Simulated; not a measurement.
**Single-point calculation, with input and output: C$_{3}$H$_{8}$Sn**

C$_{3}$H$_{8}$Sn, computed with RHF-MP2, frozen core/def2-TZVP.

The geometry comes from this level: r2SCAN-D4/def2-SVP.

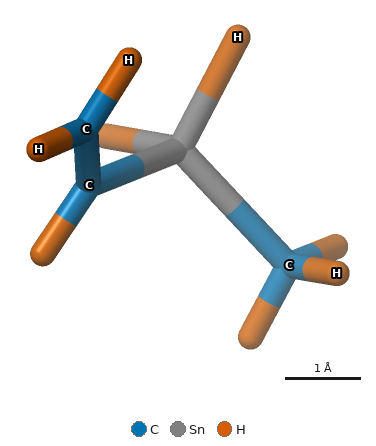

Figure 1. The input geometry (stick view, seen at a tilt). Sticks mark near contacts.

## Summary

| quantity | value |
| --- | --- |
| outcome | converged |
| total energy | −9045.7806 eV |
| mean-field energy | −9023.4379 eV |
| SCF solution under orbital rotations | stable |
| HOMO | −10.05 eV |
| LUMO | 2.63 eV |
| hardware | 2 threads of AMD EPYC, 54 GiB of memory available, shared host |
| wall time | 2.5 s (CPU time 4.7 s) |
| peak memory | 0.43 GiB |

## Input
```yaml
crystal:
  periodic: [false, false, false]
  atoms:
    - {symbol: C, position_ang: [-0.295967, 2.131545, -0.413591]}
    - {symbol: C, position_ang: [-0.527809, -1.346791, 0.142178]}
    - {symbol: C, position_ang: [0.107875, -2.390723, -0.407502]}
    - {symbol: Sn, position_ang: [0.473453, 0.461671, 0.717275]}
    - {symbol: H, position_ang: [0.239066, 0.759744, 2.395105]}
    - {symbol: H, position_ang: [2.146920, 0.233145, 0.397125]}
    - {symbol: H, position_ang: [0.216784, 3.059381, -0.121246]}
    - {symbol: H, position_ang: [-1.373436, 2.247500, -0.225879]}
    - {symbol: H, position_ang: [-0.138001, 1.958964, -1.488010]}
    - {symbol: H, position_ang: [-1.613872, -1.419889, 0.298679]}
    - {symbol: H, position_ang: [1.189910, -2.389464, -0.592280]}
    - {symbol: H, position_ang: [-0.424932, -3.305103, -0.701865]}
basis:
  gaussian: {orbitals: def2-TZVP, initial_orbitals: start.molden}
correlation: {method: mp2}
scf: {omitted_lower_state_checks: [starts]}
output: {orbitals: {seedname: orbitals}}
```

Launch command:
```bash
dft run in.yaml --threads 2 --pin off --events-out ev --progress --plain --max-ram 4352MiB
```

## Log
```
Functional definition: HF
  name "HF"
  cite "Fock, Z. Phys. 61, 126 (1930) doi:10.1007/BF01340294"
  parent pbe
  exchange = exact_x
  correlation = 0
these checks for a lower state are left out or cut short: starts
1465 factors; integrals over basis functions are off by at most 1.4e-3 eV
mean field evaluation 1: about -9022.5657 eV, gradient 2.1e1 eV
mean field evaluation 2: about -9023.2573 eV, gradient 6.3e-1 eV
mean field evaluation 4: about -9023.4379 eV, gradient 4.3e-3 eV
mean field evaluation 8: about -9023.4379 eV, gradient 1.4e-6 eV
mean field -9023.43787733 eV, -331.6052256860 hartree, gradient 1.6e-6 eV, S^2 0.000000; 0 other end points of the search recorded, 0 dependent functions left out
7 core orbitals not correlated: weight in the atoms' cores, before any rotation towards them, 1.000 or more for the frozen orbitals, at most 0.000 for the correlated occupied ones
reference -9023.43787733 eV, -331.6052256860 hartree; 17, 17 occupied and 167, 167 virtual orbitals, 1465 factors
second order -22.34274064 eV of doubles, -0.00000000 eV of singles
Total energy: -9045.78061797 eV, -332.4263062600 hartree
Checks for a lower state left out: starts
```

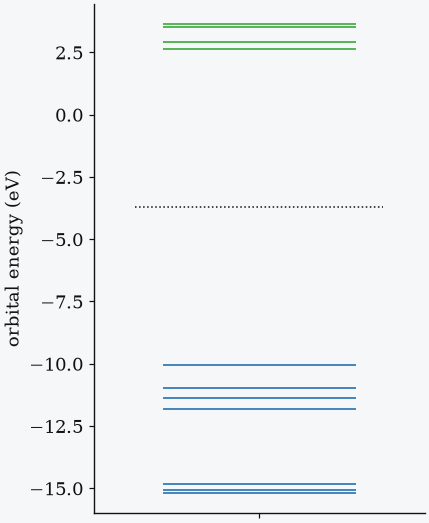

Figure 2. Orbital energies near the frontier; the dotted line parts filled from empty levels, and levels within 0.02 eV of each other stand side by side. Highest filled −10.05 eV, lowest empty 2.63 eV, 12.68 eV apart.
